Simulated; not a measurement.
## Run report: H2O2, geometry relaxation

System: H2O2.
Method: RKS PBE0-D4/def2-TZVP.

Figures and captions count atoms from 1; the log counts them from 0 in places.

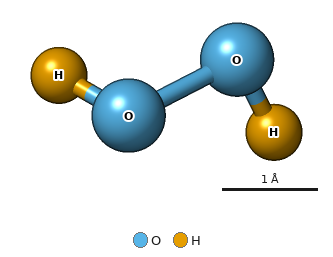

Fig. 1: The input geometry (ball-and-stick view, seen at a tilt).

**Input**
```yaml
crystal:
  periodic: [false, false, false]
  atoms:
    - {symbol: O, position_ang: [0.667399, -0.469093, -1.835225]}
    - {symbol: O, position_ang: [-0.461019, -0.298909, -0.983058]}
    - {symbol: H, position_ang: [0.259069, -0.376726, -2.704597]}
    - {symbol: H, position_ang: [-0.255962, 0.539337, -0.534804]}
basis:
  gaussian: {orbitals: def2-TZVP}
hamiltonian: {xc: pbe0, dispersion: d4}
relax: {f_tol: 0.005, max_steps: 200}
```

Hardware: 4 threads of Arm Neoverse V2, 23 GiB of memory available, shared host.

Run as:
```bash
dft run in.yaml --threads 4 --pin off --events-out ev --progress --plain --max-ram 9574MiB
```

**What the program printed**
```
Functional definition: PBE0
  name "PBE0"
  cite "Adamo & Barone, J. Chem. Phys. 110, 6158 (1999) doi:10.1063/1.478522"
  cite "Perdew, Burke & Ernzerhof, Phys. Rev. Lett. 77, 3865 (1996) doi:10.1103/PhysRevLett.77.3865"
  parent pbe
  parameter a = 0.25
  parameter kappa = 0.804
  parameter beta = 0.06672455060314922
  exchange = (1 - a)*pbe_x(kappa = kappa, mu = beta*pi^2/3) + a*exact_x
  correlation = pbe_c(beta = beta)
390 factors; their error is unknown
mean field evaluation 1: about -4119.0650 eV, gradient 3.7e1 eV
mean field evaluation 2: about -4118.2204 eV, gradient 4.4e1 eV
mean field evaluation 4: about -4121.2878 eV, gradient 3.0e-1 eV
mean field evaluation 8: about -4121.2931 eV, gradient 7.3e-3 eV
mean field -4121.29308472 eV, -151.4547273506 hartree, gradient 2.1e-5 eV, S^2 0.000000; 0 other end points of the search recorded, 0 dependent functions left out
the calculation of the forces begins
reference -4121.29310035 eV, -151.4547279252 hartree; 9, 9 occupied and 65, 65 virtual orbitals, 390 factors
relax step   1: F+E_penalty+E_count = -4121.30780986 eV  Δ(F+E_penalty+E_count) = +0.000e0 eV  max|allowed force component| = 3.067e-1 eV/Å  Δτ_max = 0.0000 Å  (23 SCF iters, accepted)
these checks for a lower state are left out or cut short: starts, cluster_reference, orbital_swaps, neighbouring_geometries, increment
390 factors; their error is unknown
mean field evaluation 16: about -4121.2904 eV, gradient 8.1e-4 eV
mean field -4121.29536108 eV, -151.4548110052 hartree, gradient 1.7e-5 eV, S^2 0.000000; 0 other end points of the search recorded, 0 dependent functions left out
the calculation of the forces begins
reference -4121.29537664 eV, -151.4548115773 hartree; 9, 9 occupied and 65, 65 virtual orbitals, 390 factors
relax step   2: F+E_penalty+E_count = -4121.31008250 eV  Δ(F+E_penalty+E_count) = -2.273e-3 eV  max|allowed force component| = 9.363e-2 eV/Å  Δτ_max = 0.0098 Å  (29 SCF iters, accepted)
these checks for a lower state are left out or cut short: starts, cluster_reference, orbital_swaps, neighbouring_geometries, increment
390 factors; their error is unknown
mean field -4121.29559073 eV, -151.4548194449 hartree, gradient 1.7e-5 eV, S^2 0.000000; 0 other end points of the search recorded, 0 dependent functions left out
the calculation of the forces begins
reference -4121.29560626 eV, -151.4548200155 hartree; 9, 9 occupied and 65, 65 virtual orbitals, 390 factors
relax step   3: F+E_penalty+E_count = -4121.31030849 eV  Δ(F+E_penalty+E_count) = -2.260e-4 eV  max|allowed force component| = 5.081e-2 eV/Å  Δτ_max = 0.0032 Å  (29 SCF iters, accepted)
these checks for a lower state are left out or cut short: starts, cluster_reference, orbital_swaps, neighbouring_geometries, increment
390 factors; their error is unknown
mean field evaluation 32: about -4121.2957 eV, gradient 9.0e-5 eV
mean field -4121.29567655 eV, -151.4548225986 hartree, gradient 2.0e-5 eV, S^2 0.000000; 0 other end points of the search recorded, 0 dependent functions left out
the calculation of the forces begins
reference -4121.29569208 eV, -151.4548231692 hartree; 9, 9 occupied and 65, 65 virtual orbitals, 390 factors
relax step   4: F+E_penalty+E_count = -4121.31039466 eV  Δ(F+E_penalty+E_count) = -8.617e-5 eV  max|allowed force component| = 7.475e-3 eV/Å  Δτ_max = 0.0019 Å  (29 SCF iters, accepted)
these checks for a lower state are left out or cut short: starts, cluster_reference, orbital_swaps, neighbouring_geometries, increment
390 factors; their error is unknown
mean field -4121.29567914 eV, -151.4548226939 hartree, gradient 2.1e-5 eV, S^2 0.000000; 0 other end points of the search recorded, 0 dependent functions left out
the calculation of the forces begins
reference -4121.29569467 eV, -151.4548232645 hartree; 9, 9 occupied and 65, 65 virtual orbitals, 390 factors
relax step   5: F+E_penalty+E_count = -4121.31039703 eV  Δ(F+E_penalty+E_count) = -2.376e-6 eV  max|allowed force component| = 5.526e-3 eV/Å  Δτ_max = 0.0005 Å  (29 SCF iters, accepted)
these checks for a lower state are left out or cut short: starts, cluster_reference, orbital_swaps, neighbouring_geometries, increment
390 factors; their error is unknown
mean field -4121.29568024 eV, -151.4548227344 hartree, gradient 2.1e-5 eV, S^2 0.000000; 0 other end points of the search recorded, 0 dependent functions left out
the calculation of the forces begins
reference -4121.29569577 eV, -151.4548233050 hartree; 9, 9 occupied and 65, 65 virtual orbitals, 390 factors
relax step   6: F+E_penalty+E_count = -4121.31039804 eV  Δ(F+E_penalty+E_count) = -1.003e-6 eV  max|allowed force component| = 5.909e-4 eV/Å  Δτ_max = 0.0005 Å  (29 SCF iters, accepted)
390 factors; their error is unknown
mean field evaluation 64: about -4121.2957 eV, gradient 5.7e-3 eV
```

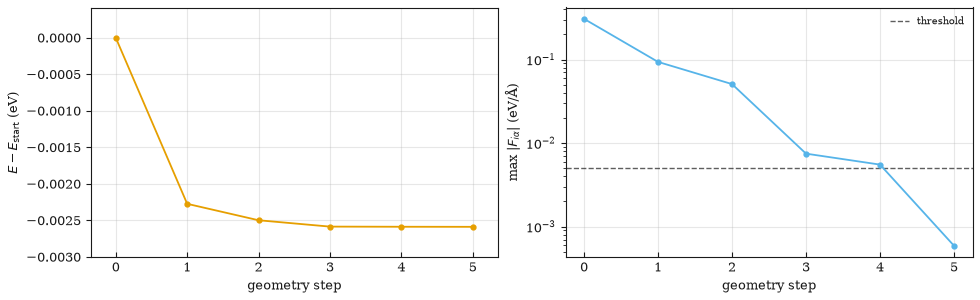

Fig. 2: Progress of the relaxation, step by step (the first geometry is step 0 here and step 1 in the log). The energy falls by 0.003 eV in 5 geometry steps. Largest force component: 0.31 eV/Å at the start, 0.00059 eV/Å at the end. The atom that moves furthest after the best rigid fit is H4 (0.013 Å). By element the largest moves are H 0.013 Å, O 0.006 Å. Among the contacts that change: O2–H4 0.972 → 0.965 Å. (Atoms are counted from 1 in the order of the input.)

```
mean field -4121.29568024 eV, -151.4548227344 hartree, gradient 2.0e-5 eV, S^2 0.000000; 1 other end points of the search recorded, 0 dependent functions left out
the calculation of the forces begins
reference -4121.29569577 eV, -151.4548233050 hartree; 9, 9 occupied and 65, 65 virtual orbitals, 390 factors
Total energy: -4121.31041356 eV, -151.4553641739 hartree
Atom 0 at     0.666365    -0.464205    -1.831408 Å, force     0.000469    -0.000279    -0.000500 eV/Å
Atom 1 at    -0.465512    -0.299630    -0.980417 Å, force    -0.000402     0.000083     0.000591 eV/Å
Atom 2 at     0.258425    -0.375283    -2.701249 Å, force     0.000071     0.000151     0.000009 eV/Å
Atom 3 at    -0.249792     0.533727    -0.544611 Å, force    -0.000138     0.000045    -0.000100 eV/Å
Dipole moment:    -0.071783     0.344413    -0.162084 e Å
```

**Trajectory as extended XYZ (Å, eV, eV/Å), 6 frames, from step=1 to step=6**
```
4
Properties=species:S:1:pos:R:3:forces:R:3 step=1 energy=-4121.30781
O     0.6674   -0.4691   -1.8352    0.0185   0.0663   0.0422
O    -0.4610   -0.2989   -0.9831   -0.0365   0.2334   0.1873
H     0.2591   -0.3767   -2.7046   -0.0054   0.0070   0.0070
H    -0.2560    0.5393   -0.5348    0.0235  -0.3067  -0.2365
4
Properties=species:S:1:pos:R:3:forces:R:3 step=2 energy=-4121.31008
O     0.6665   -0.4678   -1.8322    0.0219   0.0238  -0.0056
O    -0.4626   -0.3004   -0.9807   -0.0402   0.0707   0.0795
H     0.2581   -0.3735   -2.7014    0.0055  -0.0009  -0.0012
H    -0.2525    0.5363   -0.5434    0.0128  -0.0936  -0.0727
4
Properties=species:S:1:pos:R:3:forces:R:3 step=3 energy=-4121.31031
O     0.6674   -0.4657   -1.8323   -0.0508   0.0171   0.0452
O    -0.4655   -0.2999   -0.9796    0.0457   0.0107  -0.0236
H     0.2583   -0.3745   -2.7014   -0.0002  -0.0011  -0.0014
H    -0.2507    0.5347   -0.5444    0.0053  -0.0267  -0.0203
4
Properties=species:S:1:pos:R:3:forces:R:3 step=4 energy=-4121.31040
O     0.6665   -0.4646   -1.8312   -0.0025  -0.0014  -0.0075
O    -0.4654   -0.3000   -0.9803    0.0012   0.0058   0.0066
H     0.2582   -0.3747   -2.7008    0.0052  -0.0015  -0.0006
H    -0.2497    0.5339   -0.5453   -0.0039  -0.0030   0.0014
4
Properties=species:S:1:pos:R:3:forces:R:3 step=5 energy=-4121.31040
O     0.6662   -0.4647   -1.8315    0.0032   0.0007   0.0055
O    -0.4653   -0.2999   -0.9800   -0.0021  -0.0042  -0.0036
H     0.2585   -0.3748   -2.7012   -0.0035   0.0003  -0.0031
H    -0.2500    0.5340   -0.5450    0.0023   0.0032   0.0012
4
Properties=species:S:1:pos:R:3:forces:R:3 step=6 energy=-4121.31040
O     0.6664   -0.4642   -1.8314    0.0005  -0.0003  -0.0005
O    -0.4655   -0.2996   -0.9804   -0.0004   0.0001   0.0006
H     0.2584   -0.3753   -2.7012    0.0001   0.0002   0.0000
H    -0.2498    0.5337   -0.5446   -0.0001   0.0000  -0.0001
```

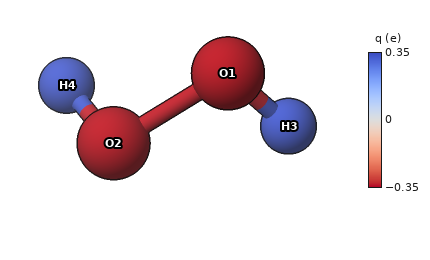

Fig. 3: Mulliken charges, as the colour of each atom (ball-and-stick view, seen at a tilt; atoms are numbered from 1 in the order of the input; Mulliken charges depend strongly on the basis). By element: O −0.33 and H +0.33 e.

**Results in brief**

| quantity | value |
| --- | --- |
| outcome | converged |
| total energy | −4121.3104 eV |
| mean-field energy | −4121.2957 eV |
| dispersion energy | −0.0147 eV |
| SCF solution under orbital rotations | stable |
| largest force (length of the vector) at the end | 0.001 eV/Å |
| dipole moment | 1.86 D |
| wall time | 1.6 s (CPU time 5.2 s) |
| peak memory | 0.44 GiB |
